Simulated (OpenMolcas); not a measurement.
**Ni²⁺: multiconfigurational calculation**

- system: Ni²⁺, among 6 point charges of −2 e at 2.09 Å, octahedron (Oh), whose field is part of the energies.
- method: state-averaged CASSCF, active space 8 electrons in the shell 3d, basis ANO-RCC-VTZP, DKH2 scalar Hamiltonian, spin-orbit coupling by RASSI with atomic mean-field integrals (OpenMolcas)

The input:
```
&GATEWAY
Coord
1

Ni 0.0 0.0 0.0
Basis=ANO-RCC-VTZP
Group=XYZ
NoMove
AngMom=0.0 0.0 0.0
AMFI
XField
3 Angstrom 0
2.090000 0.000000 0.000000 -2.000000
0.000000 2.090000 0.000000 -2.000000
0.000000 0.000000 2.090000 -2.000000
&SEWARD
&RASSCF
FileOrb=start.orb
Symmetry=1
Spin=3
nActEl=8 0 0
Inactive=3 6
Ras2=5 0
CIRoot=10 10 1
SDav=10
CIMx=300
Iter=120 100
PrWF=0.3
OrbListing=Nothing
MaxOrb=0
>>> COPY $Project.JobIph JOB001
&RASSCF
FileOrb=start.orb
Symmetry=1
Spin=1
nActEl=8 0 0
Inactive=3 6
Ras2=5 0
CIRoot=15 15 1
SDav=15
CIMx=300
Iter=120 100
PrWF=0.3
OrbListing=Nothing
MaxOrb=0
>>> COPY $Project.JobIph JOB002
&RASSI
NrOfJobIphs=2 10 15
1 2 3 4 5 6 7 8 9 10
1 2 3 4 5 6 7 8 9 10 11 12 13 14 15
IphNames
JOB001
JOB002
EJob
SpinOrbit
DIPRint=1.0
SOCoupling=1000.0
Subsets=2
Property=9
'ANGMOM' 1 'ANGMOM' 2 'ANGMOM' 3 'MLTPL  1' 1 'MLTPL  1' 2 'MLTPL  1' 3
'AMFI' 1 'AMFI' 2 'AMFI' 3
SOProperty=3
'ANGMOM' 1 'ANGMOM' 2 'ANGMOM' 3
```

The file start.orb holds starting orbitals from an earlier step. A driver script formed the levels outside the program, from RASSI's spin-orbit matrix and the active-space energies, averaged over the components of each term or state.

Run as:
```bash
OMP_NUM_THREADS=1 MOLCAS_MEM=1689 MOLCAS_PROJECT=a pymolcas a.inp > a.log  # once for each step of the input, in one work folder
```

The program's output (extracts):
```
--- SEWARD ---
Basis set label: NI.ANO-RCC...6S5P3D2F1G.

      Electronic valence basis set:
      ------------------
      Associated Effective Charge  28.000000 au
      Associated Actual Charge     28.000000 au
      Nuclear Model: Point charge

      Shell  nPrim  nBasis  Cartesian Spherical Contaminant
         s      21       6        X
         p      15       5        X
         d      10       3                 X
         f       6       2                 X
         g       4       1                 X
                  Relativistic Douglas-Kroll-Hess integrals:
                    - DKH order of Hamiltonian: 2
                    - DKH order of Properties : 0
                  Atomic mean-field integrals
--- RASSCF ---
Wave function specifications:
      -----------------------------

      Number of closed shell electrons          18
      Number of electrons in active shells       8
      Max number of holes in RAS1 space          0
      Max nr of electrons in RAS3 space          0
      Number of inactive orbitals                9
      Number of active orbitals                  5
      Number of secondary orbitals              45
      Spin quantum number                      1.0
      State symmetry                             1
Orbital specifications:
      -----------------------

      Symmetry species                           1   2
                                                ag  au
      Frozen orbitals                            0   0
      Inactive orbitals                          3   6
      Active orbitals                            5   0
      RAS1 orbitals                              0   0
      RAS2 orbitals                              5   0
      RAS3 orbitals                              0   0
      Secondary orbitals                        22  23
      Deleted orbitals                           0   0
      Number of basis functions                 30  29
      Number of CSFs                            10
      Number of root(s) required                10
      Iter CI   SX   CI       RASSCF       Energy    max ROT     max BLB   max BLB  Level Ln srch  Step   QN
          iter iter root      energy       change     param      element    value   shift minimum  type update
 Nr of preliminary CI iterations:   1
      Total energies have been shifted. Add                -1000.00 au
        1   1   10    0  -524.15890443    0.00E+00   9.85E-02    6  14 1  3.40E-01*  0.25   0.00    SX    NO
        2   1   10    0  -524.23078834   -7.19E-02*  3.87E-02    6  12 2  2.40E-01*  0.55   0.00    SX    NO
        3   1   10    0  -524.25253399   -2.17E-02*  2.85E-02    4  10 2 -1.35E-01*  0.37   0.00    SX    NO
        4   1   10    0  -524.25931009   -6.78E-03* -1.98E-02    5  11 2  1.00E-01*  0.49   0.00    SX    NO
        5   1   10    0  -524.26320030   -3.89E-03* -7.64E-03    4  10 2 -6.72E-02*  0.40   0.60    LS   YES
        6   1    8    0  -524.26635248   -3.15E-03* -8.76E-04    8  16 1  4.05E-03*  0.44   1.04    QN   YES
        7   1    7    0  -524.26636337   -1.09E-05*  4.51E-04    8  16 1  1.03E-03*  0.44   1.33    QN   YES
        8   1    7    0  -524.26636493   -1.56E-06* -7.22E-05    4  12 1 -2.45E-04*  0.44   1.15    QN   YES
        9   1    5    0  -524.26636499   -6.45E-08*  6.99E-06    4  13 2 -3.50E-05   0.44   1.10    QN   YES
       10   1    4    0  -524.26636499   -1.10E-09   8.37E-07    5  14 2 -2.55E-06   0.44   1.06    QN   YES
      Convergence after 10 iterations
       11   1    4    0  -524.26636499   -1.18E-11   8.37E-07    5  11 2 -6.71E-07   0.44   1.06    QN   YES
      Natural orbitals and occupation numbers for root  1
      sym 1:   2.000000   2.000000   1.000000   2.000000   1.000000
      Natural orbitals and occupation numbers for root  2
      sym 1:   1.784263   2.000000   1.215737   1.215737   1.784263
      Natural orbitals and occupation numbers for root  3
      sym 1:   1.675171   1.324829   1.675171   2.000000   1.324829
::    RASSCF root number  1 Total energy:  -1524.30973420
::    RASSCF root number  2 Total energy:  -1524.29618000
::    RASSCF root number  3 Total energy:  -1524.29618000
::    RASSCF root number  4 Total energy:  -1524.29618000
::    RASSCF root number  5 Total energy:  -1524.28546023
::    RASSCF root number  6 Total energy:  -1524.28546023
::    RASSCF root number  7 Total energy:  -1524.28546023
::    RASSCF root number  8 Total energy:  -1524.20299834
::    RASSCF root number  9 Total energy:  -1524.20299834
::    RASSCF root number 10 Total energy:  -1524.20299834
--- RASSCF ---
Wave function specifications:
      -----------------------------

      Number of closed shell electrons          18
      Number of electrons in active shells       8
      Max number of holes in RAS1 space          0
      Max nr of electrons in RAS3 space          0
      Number of inactive orbitals                9
      Number of active orbitals                  5
      Number of secondary orbitals              45
      Spin quantum number                      0.0
      State symmetry                             1
Orbital specifications:
      -----------------------

      Symmetry species                           1   2
                                                ag  au
      Frozen orbitals                            0   0
      Inactive orbitals                          3   6
      Active orbitals                            5   0
      RAS1 orbitals                              0   0
      RAS2 orbitals                              5   0
      RAS3 orbitals                              0   0
      Secondary orbitals                        22  23
      Deleted orbitals                           0   0
      Number of basis functions                 30  29
      Number of CSFs                            15
      Number of root(s) required                15
      Iter CI   SX   CI       RASSCF       Energy    max ROT     max BLB   max BLB  Level Ln srch  Step   QN
          iter iter root      energy       change     param      element    value   shift minimum  type update
 Nr of preliminary CI iterations:   1
      Total energies have been shifted. Add                -1000.00 au
        1   1    6    0  -524.17955152    0.00E+00   3.46E-03    5  13 1 -1.07E-02*  0.44   0.00    SX    NO
        2   1    8    0  -524.17968518   -1.34E-04* -7.72E-04    6  10 2 -8.41E-03*  0.43   0.00    SX    NO
        3   1    8    0  -524.17970516   -2.00E-05*  9.82E-04    5  13 1 -3.79E-03*  0.43   0.00    SX    NO
        4   1    8    0  -524.17971236   -7.19E-06* -5.67E-04    6  10 2 -3.22E-03*  0.43   0.00    SX    NO
        5   1    8    0  -524.17971572   -3.36E-06* -2.34E-04    6  10 2  2.11E-03*  0.43   0.59    LS   YES
        6   1    6    0  -524.17971903   -3.31E-06*  2.40E-05    6  10 2 -9.18E-05   0.43   1.00    QN   YES
        7   1    5    0  -524.17971905   -1.39E-08* -1.17E-05    6  10 2 -2.60E-05   0.43   1.44    QN   YES
        8   1    4    0  -524.17971905   -1.56E-09  -1.10E-06    6  14 1  3.50E-06   0.43   1.03    QN   YES
      Convergence after  8 iterations
        9   1    4    0  -524.17971905   -2.41E-11  -1.10E-06    6  14 1  1.40E-06   0.43   1.03    QN   YES
      Natural orbitals and occupation numbers for root  1
      sym 1:   1.992155   1.751264   1.212407   1.831767   1.212407
      Natural orbitals and occupation numbers for root  2
      sym 1:   1.724636   1.965527   1.212407   1.885024   1.212407
      Natural orbitals and occupation numbers for root  3
      sym 1:   1.311890   1.692622   1.998244   1.661494   1.335750
::    RASSCF root number  1 Total energy:  -1524.22593243
::    RASSCF root number  2 Total energy:  -1524.22593243
::    RASSCF root number  3 Total energy:  -1524.21697122
::    RASSCF root number  4 Total energy:  -1524.21697122
::    RASSCF root number  5 Total energy:  -1524.21697122
::    RASSCF root number  6 Total energy:  -1524.18214514
::    RASSCF root number  7 Total energy:  -1524.17953240
::    RASSCF root number  8 Total energy:  -1524.17953240
::    RASSCF root number  9 Total energy:  -1524.17953240
::    RASSCF root number 10 Total energy:  -1524.17493683
::    RASSCF root number 11 Total energy:  -1524.17493683
::    RASSCF root number 12 Total energy:  -1524.17204516
::    RASSCF root number 13 Total energy:  -1524.17204516
::    RASSCF root number 14 Total energy:  -1524.17204516
::    RASSCF root number 15 Total energy:  -1524.00625573
--- RASSI ---
SPIN-FREE ENERGIES:
  (Shifted by EMIN (a.u.) =      -1524.3097342015)

 SF State       Relative EMIN(au)   Rel lowest level(eV)    D:o, cm**(-1)      L_eff

     1             0.0000000000        0.0000000000              0.0000         3.0
     2             0.0135541995        0.3688285584           2974.8029         3.0
     3             0.0135541995        0.3688285584           2974.8029         3.0
     4             0.0135541995        0.3688285584           2974.8029         3.0
     5             0.0242739709        0.6605283990           5327.5208         3.0
     6             0.0242739709        0.6605283990           5327.5208         3.0
     7             0.0242739709        0.6605283990           5327.5208         3.0
    11             0.0838017743        2.2803624499          18392.3635         2.1
    12             0.0838017743        2.2803624499          18392.3635         2.1
    13             0.0927629766        2.5242091855          20359.1201         2.0
    14             0.0927629766        2.5242091855          20359.1201         2.0
    15             0.0927629766        2.5242091855          20359.1201         2.0
    10             0.1067358628        2.9044307902          23425.8142         1.0
     8             0.1067358628        2.9044307902          23425.8142         1.0
     9             0.1067358628        2.9044307902          23425.8142         1.0
    16             0.1275890602        3.4718751984          28002.5620         4.0
    17             0.1302018054        3.5429716169          28575.9932         4.0
    18             0.1302018054        3.5429716169          28575.9932         4.0
    19             0.1302018054        3.5429716169          28575.9932         4.0
    20             0.1347973715        3.6680233414          29584.6034         3.9
    21             0.1347973715        3.6680233414          29584.6034         3.9
    22             0.1376890428        3.7467097243          30219.2519         4.0
    23             0.1376890428        3.7467097243          30219.2519         4.0
    24             0.1376890428        3.7467097243          30219.2519         4.0
    25             0.3034784757        8.2580700183          66605.8266         0.1
     Dipole printing threshold changed to   1.00000000E+00
Eigenvalues of complex Hamiltonian:
   -----------------------------------
  (Shifted by EMIN (a.u.) =      -1524.3097342015)

 SO State       Relative EMIN(au)   Rel lowest level(eV)    D:o, cm**(-1)     J-value

     1            -0.0012800929        0.0000000000              0.0000         2.8
     2            -0.0012800929        0.0000000000              0.0000         2.9
     3            -0.0012800929        0.0000000000              0.0000         3.0
     4             0.0110306865        0.3349933754           2701.9038         3.0
     5             0.0110306865        0.3349933754           2701.9038         3.1
     6             0.0119056522        0.3588024032           2893.9365         2.6
     7             0.0119056522        0.3588024032           2893.9365         3.2
     8             0.0119056522        0.3588024032           2893.9365         2.9
     9             0.0146750437        0.4341613854           3501.7477         2.3
    10             0.0146750437        0.4341613854           3501.7477         2.3
    11             0.0146750437        0.4341613854           3501.7477         2.3
    12             0.0150526690        0.4444370933           3584.6269         2.4
    13             0.0196899846        0.5706248785           4602.4000         3.2
    14             0.0228446618        0.6564680198           5294.7717         2.7
    15             0.0228446618        0.6564680198           5294.7717         2.6
    16             0.0228446618        0.6564680198           5294.7717         2.7
    17             0.0270827825        0.7717931576           6224.9316         1.9
    18             0.0270827825        0.7717931576           6224.9316         2.1
    19             0.0270827825        0.7717931576           6224.9316         2.1
    20             0.0278089595        0.7915534402           6384.3091         1.6
    21             0.0278089595        0.7915534402           6384.3091         1.9
    22             0.0834566599        2.3058045118          18597.5676         2.0
    23             0.0834566599        2.3058045118          18597.5676         1.2
    24             0.0915613986        2.5263456858          20376.3521         1.8
    25             0.0915613986        2.5263456858          20376.3521         1.8
    26             0.0915613986        2.5263456858          20376.3521         1.1
    27             0.1059573277        2.9180788728          23535.8934         2.0
    28             0.1059573277        2.9180788728          23535.8934         1.0
    29             0.1067048024        2.9384186961          23699.9451         1.8
    30             0.1067048024        2.9384186961          23699.9451         1.8
    31             0.1067048024        2.9384186961          23699.9451         1.1
    32             0.1082350442        2.9800586977          24035.7944         0.6
    33             0.1082350442        2.9800586977          24035.7944         0.7
    34             0.1082350442        2.9800586977          24035.7944         1.0
    35             0.1094525993        3.0131900583          24303.0168         0.0
    36             0.1276763959        3.5090848279          28302.6779         3.2
    37             0.1302820110        3.5799872251          28874.5443         3.8
    38             0.1302820110        3.5799872251          28874.5443         2.0
    39             0.1302820110        3.5799872251          28874.5443         3.6
    40             0.1349095455        3.7059088550          29890.1707         3.4
    41             0.1349095455        3.7059088550          29890.1707         2.8
Weights of the five most important spin-orbit-free states for each spin-orbit state.

 SO State  Total energy (au)           Spin-free states, spin, and weights
 -------------------------------------------------------------------------------------------------------
    1        -0.001280       1 1.0  0.9257    4 1.0  0.0349    2 1.0  0.0304    3 1.0  0.0075    5 1.0  0.0004
    2        -0.001280       1 1.0  0.9257    3 1.0  0.0351    4 1.0  0.0206    2 1.0  0.0171    5 1.0  0.0003
    3        -0.001280       1 1.0  0.9257    3 1.0  0.0302    2 1.0  0.0253    4 1.0  0.0173    7 1.0  0.0004
    4         0.011031       3 1.0  0.3098    4 1.0  0.3051    2 1.0  0.2892    5 1.0  0.0350    7 1.0  0.0314
    5         0.011031       2 1.0  0.3135    4 1.0  0.2976    3 1.0  0.2930    6 1.0  0.0348    7 1.0  0.0317
    6         0.011906       3 1.0  0.4302    4 1.0  0.2737    2 1.0  0.2162    6 1.0  0.0357    7 1.0  0.0284
    7         0.011906       4 1.0  0.4425    2 1.0  0.4000    3 1.0  0.0775    5 1.0  0.0370    7 1.0  0.0272
    8         0.011906       3 1.0  0.4123    2 1.0  0.3039    4 1.0  0.2039    6 1.0  0.0285    5 1.0  0.0272
    9         0.014675       2 1.0  0.3768    4 1.0  0.2878    3 1.0  0.2109    1 1.0  0.0724    7 1.0  0.0244
   10         0.014675       3 1.0  0.4061    4 1.0  0.4057    1 1.0  0.0724    2 1.0  0.0637    7 1.0  0.0247
   11         0.014675       2 1.0  0.4351    3 1.0  0.2585    4 1.0  0.1820    1 1.0  0.0724    6 1.0  0.0252
   12         0.015053       2 1.0  0.3333    3 1.0  0.3333    4 1.0  0.3333    1 1.0  0.0000    7 1.0  0.0000
```

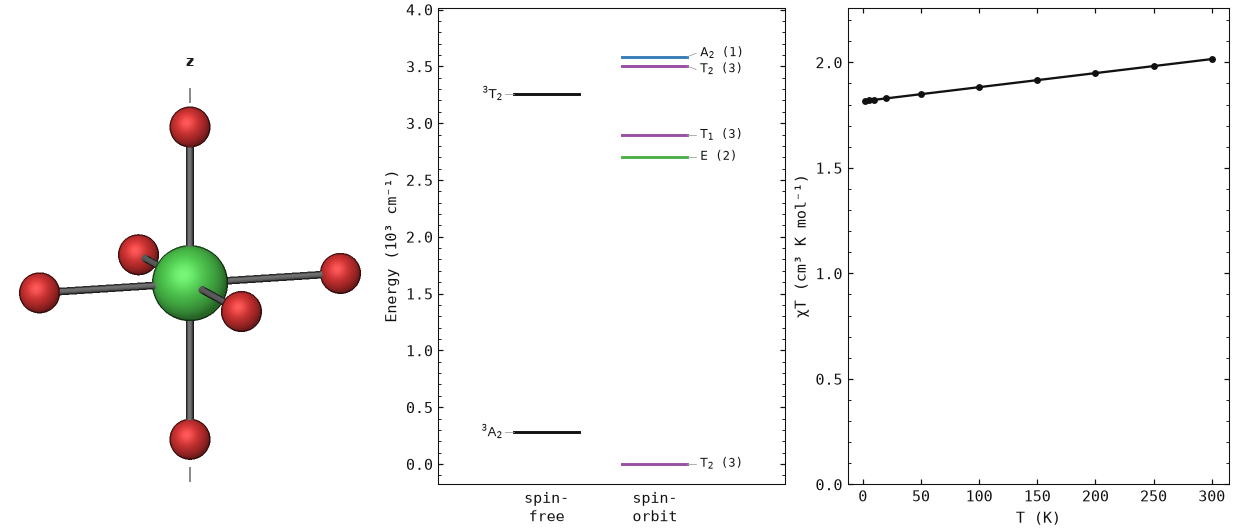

Ni²⁺ (3d⁸) among 6 point charges of −2 e at 2.09 Å, arranged as: octahedron (Oh), with its levels and susceptibility. Labels give the representation in O, Td, D4 or D3 as the site allows (double group for half-integer spin) where it could be assigned and, in brackets, the degeneracy; spin-free states, where drawn, share the zero of the spin-orbit levels. Powder susceptibility by Van Vleck's formula. The ground level is T₂, 3-fold degenerate, 100 % from states of spin multiplicity 3. The next level lies at 2,700 cm⁻¹ (E). The lowest spin-free state is ³A₂, from the free-ion F term; of the same spin there follows at 2,970 cm⁻¹ (³T₂) above it. χT is 1.82 cm³ K mol⁻¹ at 2 K and 2.02 at 300 K, an effective moment of 4.02 μB.

Results in brief:

- outcome: converged
- energy of the lowest spin-free term: −1524.30973 hartree
- energy of the lowest spin-orbit level: −1524.31101 hartree
- largest spread among components of a term: 0.0 cm⁻¹
- hardware: 1 thread of AMD EPYC (Zen 3), 16 GiB of memory available, shared host
- wall time: 6.4 s

Remarks:

Without dynamic correlation the splittings between terms come out too large, often by 20 to 50 %. Limits: point charges lack covalency, field too small at true ligand charges.
